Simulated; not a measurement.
# hypothetical LaFeN2: parallel and opposed starts, part 3 of 3

Wanted: the moments of hypothetical LaFeN2 and the energy of each order that was tried.

Plane-wave spin-polarised DFT; first run at PBE with U = 5.85 eV on Fe d; each input names its own settings.

So far, largest site moment (μB): step 4 (order 1, typed as ferro +) 2.57; step 5 (start 2: antiferro q=(1/2,1/2,1/2) +−) 2.67.

In doubt: couplings from runs with rigid moments are approximate, which bears on exchange couplings and what follows from them.

## (6) Start 3: antiferro q=(1/2,0,0) +−

Level of this step: PBE with U = 5.85 eV on Fe d; plane-wave spin-polarised DFT, collinear, default PAW files, self-consistent single point.

A self-consistent run from these starting moments shows which magnetic state they lead to.

To compare like with like, the orbital state of the lowest run so far is carried over.

The cell is doubled to 8 atoms to hold this order.

This run holds the same structure in another cell (b 5.544 → 4.015 Å, c 5.544 → 4.015 Å, α 49.8 → 71.1°, β 46.4 → 90.0°, γ 46.4 → 90.0°).

Contents of input.yaml:

```yaml
crystal:
  lattice:
    - [7.64650596, 0.0, 0.0]
    - [0.0, 2.33349271, 3.26746783]
    - [0.0, -2.33349271, 3.26746783]
  atoms:
    - { symbol: La, position: [0.0, 0.95653922, 0.95653922] }
    - { symbol: La, position: [0.5, 0.95653922, 0.95653922] }
    - { symbol: Fe, position: [0.25, 0.41736975, 0.41736975], spin: 4.0 }
    - { symbol: Fe, position: [0.75, 0.41736975, 0.41736975], spin: -4.0 }
    - { symbol: "N", position: [0.25, 0.87029245, 0.54079841] }
    - { symbol: "N", position: [0.75, 0.87029245, 0.54079841] }
    - { symbol: "N", position: [0.25, 0.54079841, 0.87029245] }
    - { symbol: "N", position: [0.75, 0.54079841, 0.87029245] }
magnetization:
  spin_polarized: true
kpoints:
  mp_grid: { grid: [4, 8, 8] }
hamiltonian:
  xc: pbe
  hubbard:
    occupation_matrices:
      a1_more:
        matrix:
          - [0.9382, 0.0, 0.0, 0.026, 0.0]
          - [0.0, 0.9921, 0.0, 0.0, 0.0]
          - [0.0, 0.0, 0.9418, 0.0, 0.0]
          - [0.026, 0.0, 0.0, 0.9473, 0.0]
          - [0.0, 0.0, 0.0, 0.0, 0.9644]
      a1_less:
        matrix:
          - [0.6419, 0.0, 0.0, -0.2712, 0.0]
          - [0.0, 0.0405, 0.0, 0.0, 0.0]
          - [0.0, 0.0, 0.1752, 0.0, 0.0]
          - [-0.2712, 0.0, 0.0, 0.1686, 0.0]
          - [0.0, 0.0, 0.0, 0.0, 0.9086]
    sites:
      - { site: 2, l: d, u_eff: 5.85, starting_ns: [{ spin: up, occupation_matrix: a1_more }, { spin: down, occupation_matrix: a1_less }] }
      - { site: 3, l: d, u_eff: 5.85, starting_ns: [{ spin: up, occupation_matrix: a1_less }, { spin: down, occupation_matrix: a1_more }] }
    projectors: ortho-atomic
scf:
  occupations: { method: fermi_dirac, width: 0.1 }
  lower_state_search: "off"
checkpoint:
  write: ground.run
  compress: false
  write_wavefunctions: false
  write_every: 100000
```

Launch:

```console
$ dft run input.yaml --threads 2 --pin off --max-ram 5120MiB --backend cpu --events-out ev --progress --plain --runs-dir out
```

Numbers of over 12 decimals in the logs are rounded to 6 here.

The log of the run:

```text
[...]
Crystal: 8 atoms, lattice volume = 116.603 Å³
Basis set: ecut = 420 eV, 2281 PW (Γ)
Bands: 50, of which v1, the nominal top of the filled ones, is band 37 counted from 1 (36 counted from 0)
Symmetry: 4 space group operations
[...]
k-points: 63 of 256 (time reversal used)
[...]
Starting moments: Σ|m| = 8 μB on 2 of 8 sites
[...]
Free energy (F): -22993.010114 eV
[...]
Internal energy: -22992.936154 eV  (E = F + TS)
E sigma→0 (E₀):  -22992.973134 eV
Entropy (-TS):   -0.073960 eV (-9.245 meV/atom)
Fermi energy:    13.573562 eV
[...]
--- Specified on-site occupations, and those of the state reported ---
  electrons in the specified blocks: 13.4372 specified, 13.4141 found
[...]
Occupation matrices written to <dir>
[key lines of the parts left out:]
SCF converged after 17 iterations
Magnetization: 0.0000 μB (37.0000 up, 37.0000 down)
```

Run time: 47 s. Hardware: 2 threads of Arm Neoverse V1, shared host; peak memory 0.81 GiB.

Site moment by atom:

| atom | site moment (μB) |
| --- | --- |
| La1 | 0.00 |
| La2 | 0.00 |
| Fe3 | 2.62 |
| Fe4 | -2.62 |
| N5 | 0.00 |
| N6 | 0.00 |
| N7 | 0.00 |
| N8 | 0.00 |

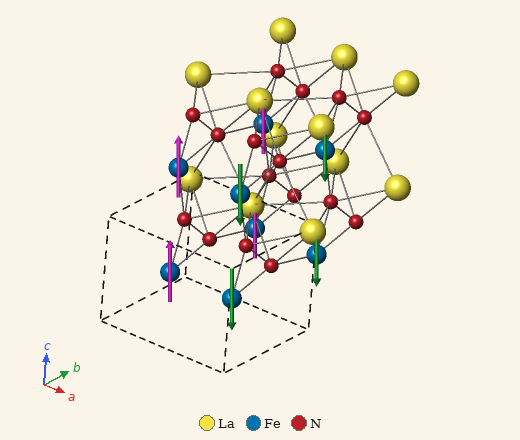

Site moment as arrows, the longest 2.62 μB. Up and down stand for the sign. Arrows give size and sign along the axis of quantisation, drawn up and down the page. The two directions have two colours. 1×2×2 cells are drawn. Some periodic images of atoms are drawn too.

The program warns that the typed orbital occupations were not kept in this run.

The run ends antiferromagnetic, with moments up to 2.62 μB, 0.226 meV an atom below the first run in free energy.

## (7) Order 4, typed as antiferro q=(0,1/2,1/2) +−

The density is converged from the given moments; the state reached depends on that start.

The shells start from the occupation matrices of the lowest run so far, in the hope that the orders share one orbital state.

This order needs a doubled cell of 8 atoms.

This run holds the same structure in another cell (a 7.647 → 3.823 Å, b 4.015 → 8.030 Å, c 4.015 → 6.535 Å, α 71.1 → 35.5°).

Contents of input.yaml:

```yaml
crystal:
  lattice:
    - [3.82325298, 0.0, 0.0]
    - [0.0, 4.66698542, 6.53493566]
    - [0.0, 0.0, 6.53493566]
  atoms:
    - { symbol: La, position: [0.0, 0.0, 0.95653922] }
    - { symbol: La, position: [0.0, 0.5, 0.95653922] }
    - { symbol: Fe, position: [0.5, 0.0, 0.41736975], spin: 4.0 }
    - { symbol: Fe, position: [0.5, 0.5, 0.41736975], spin: -4.0 }
    - { symbol: "N", position: [0.5, 0.16474702, 0.54079841] }
    - { symbol: "N", position: [0.5, 0.66474702, 0.54079841] }
    - { symbol: "N", position: [0.5, 0.83525298, 0.87029245] }
    - { symbol: "N", position: [0.5, 0.33525298, 0.87029245] }
magnetization:
  spin_polarized: true
kpoints:
  mp_grid: { grid: [8, 4, 8] }
hamiltonian:
  xc: pbe
  hubbard:
    occupation_matrices:
      a1_more:
        matrix:
          - [0.9445, 0.0, 0.0, 0.0227, 0.0]
          - [0.0, 0.9923, 0.0, 0.0, 0.0]
          - [0.0, 0.0, 0.9468, 0.0, 0.0]
          - [0.0227, 0.0, 0.0, 0.9505, 0.0]
          - [0.0, 0.0, 0.0, 0.0, 0.9656]
      a1_less:
        matrix:
          - [0.597, 0.0, 0.0, -0.2871, 0.0]
          - [0.0, 0.0407, 0.0, 0.0, 0.0]
          - [0.0, 0.0, 0.1763, 0.0, 0.0]
          - [-0.2871, 0.0, 0.0, 0.1883, 0.0]
          - [0.0, 0.0, 0.0, 0.0, 0.905]
    sites:
      - { site: 2, l: d, u_eff: 5.85, starting_ns: [{ spin: up, occupation_matrix: a1_more }, { spin: down, occupation_matrix: a1_less }] }
      - { site: 3, l: d, u_eff: 5.85, starting_ns: [{ spin: up, occupation_matrix: a1_less }, { spin: down, occupation_matrix: a1_more }] }
    projectors: ortho-atomic
scf:
  occupations: { method: fermi_dirac, width: 0.1 }
  lower_state_search: "off"
checkpoint:
  write: ground.run
  compress: false
  write_wavefunctions: false
  write_every: 100000
```

The log of the run:

```text
[...]
Crystal: 8 atoms, lattice volume = 116.603 Å³
Basis set: ecut = 420 eV, 2267 PW (Γ)
Bands: 50, of which v1, the nominal top of the filled ones, is band 37 counted from 1 (36 counted from 0)
Symmetry: 4 space group operations
[...]
k-points: 65 of 256 (time reversal used)
[...]
Starting moments: Σ|m| = 8 μB on 2 of 8 sites
[...]
Free energy (F): -22992.954634 eV
[...]
Internal energy: -22992.879563 eV  (E = F + TS)
E sigma→0 (E₀):  -22992.917099 eV
Entropy (-TS):   -0.075072 eV (-9.384 meV/atom)
Fermi energy:    13.361379 eV
[...]
--- Specified on-site occupations, and those of the state reported ---
  electrons in the specified blocks: 13.4140 specified, 13.3918 found
[...]
Occupation matrices written to <dir>
[key lines of the parts left out:]
SCF converged after 19 iterations
Magnetization: 0.0000 μB (37.0000 up, 37.0000 down)
```

It took 54 s on 2 threads; peak memory 0.84 GiB; 1.8 min of CPU time.

The run ends antiferromagnetic, with moments up to 2.67 μB, 6.71 meV an atom above the first run in free energy.

## (8) Run 5 (ferro +)

An open shell under U can end in several orbital states, so this order is run again from the occupation matrices of the lowest run so far.

Contents of input.yaml:

```yaml
crystal:
  lattice:
    - [3.82325298, 0.0, 0.0]
    - [0.0, 2.33349271, 3.26746783]
    - [0.0, -2.33349271, 3.26746783]
  atoms:
    - { symbol: La, position: [0.0, 0.95653922, 0.95653922] }
    - { symbol: Fe, position: [0.5, 0.41736975, 0.41736975], spin: 4.0 }
    - { symbol: "N", position: [0.5, 0.87029245, 0.54079841] }
    - { symbol: "N", position: [0.5, 0.54079841, 0.87029245] }
magnetization:
  spin_polarized: true
kpoints:
  mp_grid: { grid: [8, 8, 8] }
hamiltonian:
  xc: pbe
  hubbard:
    occupation_matrices:
      a1_more:
        matrix:
          - [0.9445, 0.0, 0.0, 0.0227, 0.0]
          - [0.0, 0.9923, 0.0, 0.0, 0.0]
          - [0.0, 0.0, 0.9468, 0.0, 0.0]
          - [0.0227, 0.0, 0.0, 0.9505, 0.0]
          - [0.0, 0.0, 0.0, 0.0, 0.9656]
      a1_less:
        matrix:
          - [0.597, 0.0, 0.0, -0.2871, 0.0]
          - [0.0, 0.0407, 0.0, 0.0, 0.0]
          - [0.0, 0.0, 0.1763, 0.0, 0.0]
          - [-0.2871, 0.0, 0.0, 0.1883, 0.0]
          - [0.0, 0.0, 0.0, 0.0, 0.905]
    sites:
      - { site: 1, l: d, u_eff: 5.85, starting_ns: [{ spin: up, occupation_matrix: a1_more }, { spin: down, occupation_matrix: a1_less }] }
    projectors: ortho-atomic
scf:
  occupations: { method: fermi_dirac, width: 0.1 }
  lower_state_search: "off"
checkpoint:
  write: ground.run
  compress: false
  write_wavefunctions: false
  write_every: 100000
```

The log of the run:

```text
[...]
Crystal: 4 atoms, lattice volume = 58.302 Å³
Basis set: ecut = 420 eV, 1137 PW (Γ)
Bands: 25, of which v1, the nominal top of the filled ones, is band 19 counted from 1 (18 counted from 0)
Symmetry: 4 space group operations
[...]
k-points: 105 of 512 (time reversal used)
[...]
Starting moments: Σ|m| = 4 μB on 1 of 4 sites
[...]
Free energy (F): -11496.504155 eV
[...]
Internal energy: -11496.463936 eV  (E = F + TS)
E sigma→0 (E₀):  -11496.484045 eV
Entropy (-TS):   -0.040218 eV (-10.055 meV/atom)
Fermi energy:    13.555725 eV
[...]
--- Specified on-site occupations, and those of the state reported ---
  electrons in the specified blocks: 6.7070 specified, 6.7187 found
[...]
Occupation matrices written to <dir>
[key lines of the parts left out:]
SCF converged after 17 iterations
Magnetization: 2.7651 μB (19.8826 up, 17.1174 down)
```

Run time: 35 s. Hardware: 2 threads; peak memory 0.61 GiB.

The run ends ferromagnetic, with moments up to 2.57 μB.

It ends on the same state as the earlier run of this order.

## (9) Order 6, typed as antiferro q=(1/2,1/2,1/2) +−

An open shell under U can end in several orbital states, so this order is run again from the occupation matrices of the lowest run so far.

Contents of input.yaml:

```yaml
crystal:
  lattice:
    - [7.64650596, 0.0, 0.0]
    - [3.82325298, 2.33349271, 3.26746783]
    - [3.82325298, -2.33349271, 3.26746783]
  atoms:
    - { symbol: La, position: [0.04346078, 0.95653922, 0.95653922] }
    - { symbol: La, position: [0.54346078, 0.95653922, 0.95653922] }
    - { symbol: Fe, position: [0.83263025, 0.41736975, 0.41736975], spin: 4.0 }
    - { symbol: Fe, position: [0.33263025, 0.41736975, 0.41736975], spin: -4.0 }
    - { symbol: "N", position: [0.54445457, 0.87029245, 0.54079841] }
    - { symbol: "N", position: [0.04445457, 0.87029245, 0.54079841] }
    - { symbol: "N", position: [0.54445457, 0.54079841, 0.87029245] }
    - { symbol: "N", position: [0.04445457, 0.54079841, 0.87029245] }
magnetization:
  spin_polarized: true
kpoints:
  mp_grid: { grid: [4, 8, 8] }
hamiltonian:
  xc: pbe
  hubbard:
    occupation_matrices:
      a1_more:
        matrix:
          - [0.9445, 0.0, 0.0, 0.0227, 0.0]
          - [0.0, 0.9923, 0.0, 0.0, 0.0]
          - [0.0, 0.0, 0.9468, 0.0, 0.0]
          - [0.0227, 0.0, 0.0, 0.9505, 0.0]
          - [0.0, 0.0, 0.0, 0.0, 0.9656]
      a1_less:
        matrix:
          - [0.597, 0.0, 0.0, -0.2871, 0.0]
          - [0.0, 0.0407, 0.0, 0.0, 0.0]
          - [0.0, 0.0, 0.1763, 0.0, 0.0]
          - [-0.2871, 0.0, 0.0, 0.1883, 0.0]
          - [0.0, 0.0, 0.0, 0.0, 0.905]
    sites:
      - { site: 2, l: d, u_eff: 5.85, starting_ns: [{ spin: up, occupation_matrix: a1_more }, { spin: down, occupation_matrix: a1_less }] }
      - { site: 3, l: d, u_eff: 5.85, starting_ns: [{ spin: up, occupation_matrix: a1_less }, { spin: down, occupation_matrix: a1_more }] }
    projectors: ortho-atomic
scf:
  occupations: { method: fermi_dirac, width: 0.1 }
  lower_state_search: "off"
checkpoint:
  write: ground.run
  compress: false
  write_wavefunctions: false
  write_every: 100000
```

The log of the run:

```text
[...]
Crystal: 8 atoms, lattice volume = 116.603 Å³
Basis set: ecut = 420 eV, 2277 PW (Γ)
Bands: 50, of which v1, the nominal top of the filled ones, is band 37 counted from 1 (36 counted from 0)
Symmetry: 4 space group operations
[...]
k-points: 55 of 256 (time reversal used)
[...]
Starting moments: Σ|m| = 8 μB on 2 of 8 sites
[...]
Free energy (F): -22992.968787 eV
[...]
Internal energy: -22992.909603 eV  (E = F + TS)
E sigma→0 (E₀):  -22992.939195 eV
Entropy (-TS):   -0.059184 eV (-7.398 meV/atom)
Fermi energy:    13.317110 eV
[...]
--- Specified on-site occupations, and those of the state reported ---
  electrons in the specified blocks: 13.4140 specified, 13.4110 found
[...]
Occupation matrices written to <dir>
[key lines of the parts left out:]
SCF converged after 17 iterations
Magnetization: 0.0000 μB (37.0000 up, 37.0000 down)
```

It took 34 s on 2 threads; peak memory 0.79 GiB.

The run ends antiferromagnetic, with moments up to 2.67 μB, 4.94 meV an atom above the first run in free energy.

It ends on the same state as the earlier run of this order.

## (10) Energies of the orders

Lowest of the starts tried; no proof of the ground state. Ranking, by row:

| typed order | final state | order kept | energy over the lowest (meV an atom) | energy (meV a magnetic atom) | largest moment (μB) | net moment (μB a cell) | atoms |
| --- | --- | --- | --- | --- | --- | --- | --- |
| antiferro q=(1/2,0,0) +- | antiferromagnetic | yes | 0 | 0 | 2.62 | 0 | 8 |
| ferro + | ferromagnetic | yes | 0.226 | 0.902 | 2.571 | 2.765 | 4 |
| antiferro q=(1/2,1/2,1/2) +- | antiferromagnetic | yes | 5.166 | 20.66 | 2.671 | 0 | 8 |
| antiferro q=(0,1/2,1/2) +- | antiferromagnetic | yes | 6.935 | 27.74 | 2.669 | 0 | 8 |

## (11) Against a Heisenberg model

Couplings from a run on the lowest state (rigid moments), for some of the shells:

| pair | distance (Å) | mean J (meV) | range within the shell (meV) |
| --- | --- | --- | --- |
| Fe–Fe | 3.82 | -0.838 | 0 |
| Fe–Fe | 4.02 | 0.0711 | 0 |
| Fe–Fe | 4.67 | -4.84 | 0 |
| Fe–Fe | 5.54 | 0.321 | 0 |
| Fe–Fe | 6.03 | -0.833 | 0 |
| Fe–Fe | 6.53 | 1.38 | 0 |
| Fe–Fe | 7.57 | -0.0630 | 0 |
| Fe–Fe | 7.65 | -0.153 | 0 |
| Fe–Fe | 7.73 | 0.797 | 0 |

With E = −Σ J e·e over ordered pairs, summed pair by pair out to 11.39 Å, the orders cost (meV a magnetic atom):

| typed order | self-consistent | from the couplings |
| --- | --- | --- |
| antiferro q=(1/2,0,0) +- | 0.0 | 0.0 |
| ferro + | 0.9 | 5.9 |
| antiferro q=(1/2,1/2,1/2) +- | 20.7 | 3.3 |
| antiferro q=(0,1/2,1/2) +- | 27.7 | 18.5 |

## (12) Outcome

```json
{
  "lowest state found": "antiferromagnetic (typed antiferro q=(1/2,0,0) +−)",
  "largest site moment in that state": "2.62 μB",
  "net moment a cell in that state": "0 μB",
  "next state": "ferromagnetic, 0.902 meV a magnetic atom higher"
}
```

What this shows: Of the runs that finished, the antiferromagnetic state from the start «antiferro q=(1/2,0,0) +−» lies lowest, with moments up to 2.62 μB, 0.90 meV a magnetic atom below the next, a ferromagnetic state. The two lowest states lie so close that the mesh, the functional or spin–orbit coupling could swap them. The moments on Fe change by no more than 4 % between the orders, so they keep their size. A coupling run on the lowest state with moments reads a negative rotation (-26 meV a cell at q = (0.00, 0.20, -0.30) of its cell, a point of a coarse mesh), so another order, collinear or not, may lie lower; for orders in the ranking the self-consistent energies outweigh this reading. Some runs did not keep the orbital occupations they were started from; how far that moves their energies was not tested. The couplings rank the orders otherwise than the self-consistent runs; why was not tested. These are free energies at a smearing of 0.1 eV. Over both relaxations the volume changed by +10.3 %. The shortest Fe–Fe distance went from 3.62 to 3.82 Å.

Caveats: Only free energies at a smearing of 0.1 eV are compared; with states at the Fermi level the differences shift at zero width. Only the starts of this study were tried, which is no proof of the ground state: further patterns and wavevectors are not in the ranking. The program's own search for lower states was off in the run that this rests on. The compound is invented; its stability against other structures was not tested.

[Logs and program files are shortened in this print: banners, set-up blocks, solver, clock and traceback lines can be left out without a mark of their own.]

[Logs are printed without paths, hosts, clocks, repeated set-up lines and the standing remarks that a program may print on its own settings, such as how far it seeks lower states.]

[Hosts, paths, dates, database ids (printed as entryN), source tags and the programs' standing remarks are cut or masked in the printed files.]

[Where a cell is said to come from a database of computed structures, the database is the Materials Project.]
